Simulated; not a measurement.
**Single-point calculation of HfB**

System: HfB (Fm-3m, 2 atoms in the cell).
Method: DFT LDA, scalar-relativistic, plane waves, PAW, no spin polarisation.

The structure derives from an entry of the Crystallography Open Database.

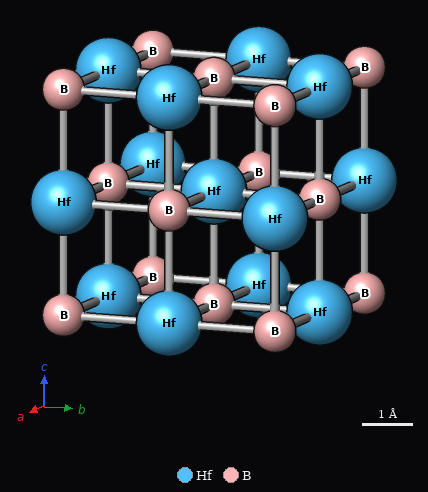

Fig. 1: The input geometry (ball-and-stick view of the cell 4 times as large as that of the calculation, set on its symmetry axes, seen slightly off an axis). Near neighbours in the crystal (not all of them lie inside the picture): Hf has 6 B at 2.31 Å; B has 6 Hf at 2.31 Å.

Summary

- outcome: converged
- space group (tolerance 0.01 Å): Fm-3m (225)
- electrons treated: 29
- free energy: −15627.3743 eV
- Fermi energy: 19.335 eV
- gap on the k-point mesh: none (metallic)
- pressure: 18.25 GPa
- largest force (length of the vector): under 0.001 eV/Å
- hardware: 1 thread of Arm Neoverse V2, 112 GiB of memory available, shared host
- wall time: 11 s
- peak memory: 0.3 GiB

Remarks

Spin–orbit coupling is left out, which matters for Hf. The cell is under a pressure of 18.2 GPa at this level, so it is not at its equilibrium volume.

Input file
```yaml
crystal:
  lattice:
    - [0.0, 2.31, 2.31]
    - [2.31, 0.0, 2.31]
    - [2.31, 2.31, 0.0]
  atoms:
    - { symbol: Hf, position: [0.5, 0.5, 0.5] }
    - { symbol: B, position: [0.0, 0.0, 0.0] }
basis:
  ecutwfc: 420
  fft_grid_basis: typed
kpoints:
  mp_grid: { grid: [12, 12, 12] }
hamiltonian:
  xc: lda
  pseudopotentials: { kind: paw }
scf:
  occupations: { method: gaussian, width: 0.05 }
output:
  forces: true
  stress: true
  eigenvalues: true
  bader: true
  write_density: true
  volumetric_format: npy
```

Launch command:
```bash
dft run input.yaml --threads 1 --pin off --max-ram 2560MiB --backend cpu --events-out ev --progress --plain --runs-dir out
```

Log
```
Engine: dft, aarch64-unknown-linux-gnu
Pseudopotentials: kind: paw
Pseudopotential: Hf, paw, valence charge 26, recommended cutoff 420 eV (normal), Hf.paw
Pseudopotential: B, paw, valence charge 3, recommended cutoff 420 eV (normal), B.paw
Functional definition: SPW92
  exchange = slater_x
  correlation = pw_c
Crystal: 2 atoms, lattice volume = 24.653 Å³
Basis set: ecut = 420 eV, 531 PW (Γ)
Bands: 19, of which v1, the nominal top of the filled ones, is band 15 counted from 1 (14 counted from 0)
Symmetry: 48 space group operations
Space group: Fm-3m (ITA 225), of the structure as read, at distance tolerance 2.9e-5 Å
k-points: 72 of 1728
Non-local potential: Hf, projectors of the file, l = 0: 3, l = 1: 2, l = 2: 2, l = 3: 3
Non-local potential: B, projectors of the file, l = 0: 2, l = 1: 2, l = 2: 1
PAW form: soft (Blöchl's): semilocal exchange-correlation on the pseudo side does not see the compensation charge
PAW frozen core: Hf, regenerated for the run's functional, and the local potential with it (the file was generated under x = pbe(κ = 0.804, μ = 0.2195149727645171), c = pbe(β = 0.06672455060314922))
PAW frozen core: B, regenerated for the run's functional, and the local potential with it (the file was generated under x = pbe(κ = 0.804, μ = 0.2195149727645171), c = pbe(β = 0.06672455060314922))
PAW one-centre angular grid: Hf, 590 points (default); XC on 64 Gauss nodes
PAW one-centre angular grid: B, 110 points (default); XC on 64 Gauss nodes
Initial density: superposition of atomic densities (neutral atoms: chi_scale 0, normalization atom), corrected by the library's trained network
Initial wavefunctions: pseudopotential atomic-orbital guess
Functional: x = slater, c = lda
SCF iter   1: F=—  HF=-15627.376797 eV  |F-HF|=—  |Δ(HF+E_count)|=         —  Δρ=5.69e-3  dr2=7.96e-3  ethr=1.77e-3  ⟨swp⟩=5.2  Hψ=5790  notcnv=0
preconditioner: auto → none  [insulator: Δε(μ)=0.059 eV  Ē_g=18.111 eV  σ=0.050 eV  W_gap=0.58  n_scr=14 (ndim 8)  ℏωp=38.9 eV  f_vac=0.000  D(μ)=0.66/eV (n_scr^D=0)  ε∞_Penn≈5.6]
SCF iter   2: F=—  HF=-15627.374651 eV  |F-HF|=—  |Δ(HF+E_count)|=   2.15e-3  Δρ=2.55e-3  dr2=8.71e-4  ethr=2.75e-5  ⟨swp⟩=2.2  Hψ=2975  notcnv=0  defer=32
SCF iter   3: F=—  HF=-15627.374355 eV  |F-HF|=—  |Δ(HF+E_count)|=   2.97e-4  Δρ=1.23e-3  dr2=1.48e-4  ethr=3.00e-6  ⟨swp⟩=2.0  Hψ=2331  notcnv=0  defer=32
SCF iter   4: F=—  HF=-15627.374336 eV  |F-HF|=—  |Δ(HF+E_count)|=   1.91e-5  Δρ=4.75e-4  dr2=2.74e-5  ethr=5.10e-7  ⟨swp⟩=2.1  Hψ=1864  notcnv=0  defer=32
SCF iter   5: F=—  HF=-15627.374333 eV  |F-HF|=—  |Δ(HF+E_count)|=   2.95e-6  Δρ=7.56e-5  dr2=5.91e-7  ethr=9.46e-8  ⟨swp⟩=2.7  Hψ=2158  notcnv=0  defer=32
SCF iter   6: F=-15627.374333 eV  HF=-15627.374333 eV  |F-HF|=7.02e-10  |Δ(HF+E_count)|=   8.49e-8  Δρ=6.74e-6  dr2=3.64e-9  ethr=3.45e-10  ⟨swp⟩=7.2  Hψ=6855  notcnv=0
SCF 1 converged in 6 iterations: F = -15627.374333 eV  dr2 = 3.64e-9
  greatest PAW one-centre occupation: 0.998 electrons in one spin orbital (limit 2), on the Hf atom at site 0 (counted from 0), in its partial waves of l = 3
```

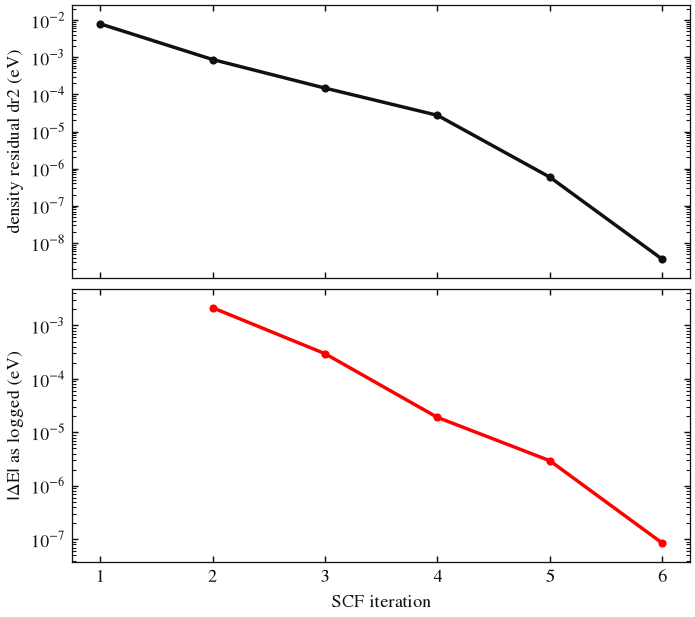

Fig. 2: Convergence of the self-consistent field: density residual dr2 and size of the energy change against the SCF iteration. The residual falls at every step.

```
SCF converged after 6 iterations
Free energy (F): -15627.374333 eV
Harris-Foulkes:  -15627.374333 eV  (|F-HF|=7.02e-10)
Internal energy: -15627.373460 eV  (E = F + TS)
E sigma→0 (E₀):  -15627.373897 eV
Entropy (-TS):   -0.000872 eV (-0.436 meV/atom)
Fermi energy:    19.334569 eV
--- Per-component energies (eV) ---
  E_band       = 111.101364
  E_kinetic    = 479.324072
  E_local      = -5029.674007  (includes V_loc(G=0)·N_el)
  E_nonlocal   = -1217.698158
  E_hartree    = 2390.588417
  E_xc         = -332.399173
  E_vxc        = -308.342944  (∫ρ·V_xc dr)
  E_paw        = -6760.723120  (= ΣΔE_a)
  E_vpaw       = 1406.317143  (= ΣTr[D̂ρ^β])
  E_aug_tail   = -0.000006  (compensation charges beyond the density's cutoff)
  E_ewald      = -5159.294563
  E_core_change = 2.503077  (= ΣΔE_core)
  E_smearing   = -0.000872  (= −TS)
  E_closure    = 0.000000  (closes the sum)
  Σ components = -15627.374333   (vs F -15627.374333, Δ=0.00e0)
--- Forces (eV/Å), atoms counted from 1 ---
  atom   1  Hf     0.00000000    -0.00000000     0.00000000
  atom   2  B     -0.00000000    -0.00000000    -0.00000000
  max |Σ_I F_I| component: 1.62e-28 eV/Å
--- Stress (GPa, compression-positive) ---
       18.246481       0.000000      -0.000000
        0.000000      18.246481       0.000000
       -0.000000       0.000000      18.246481
  P = ⅓ Tr σ = 18.2465 GPa (182.465 kbar)
--- Band table (eV; the first three rows and the last of 72) ---
  k-point 0: bands = ["-40.5500", "-9.0526", "-9.0526", "-9.0526", "9.4120", "9.4144", "9.4144", "9.4144", "9.5045", "9.5045", "9.5045", "9.8834", "21.4289", "21.4289", "21.4289", "23.3863", "23.3863", "23.3863", "23.4596"]
  k-point 1: bands = ["-40.5470", "-9.1046", "-9.0579", "-9.0579", "9.4115", "9.4153", "9.4186", "9.4186", "9.5002", "9.5002", "9.5046", "10.0861", "20.8043", "21.2717", "21.2717", "22.2580", "22.2580", "23.7098", "25.1424"]
  k-point 2: bands = ["-40.5387", "-9.2440", "-9.0723", "-9.0723", "9.4063", "9.4243", "9.4300", "9.4300", "9.4890", "9.4890", "9.5051", "10.6621", "19.6248", "20.2899", "20.2899", "22.4731", "22.4731", "24.1416", "27.0688"]
  k-point 71: bands = ["-40.4892", "-9.5172", "-9.5172", "-9.3167", "9.4417", "9.4471", "9.4471", "9.4573", "9.4720", "9.4720", "9.4770", "13.8335", "18.0472", "18.0472", "18.0577", "24.8057", "24.8057", "27.0755", "27.2504"]
--- Bader charges: 2 sites ---
  site symbol  charge [e]  shift [e]
     0     Hf      1.4008     0.0021
     1      B     -1.4008     0.0021
  estimated error of the sums over rays = 8.1e-4 e
```
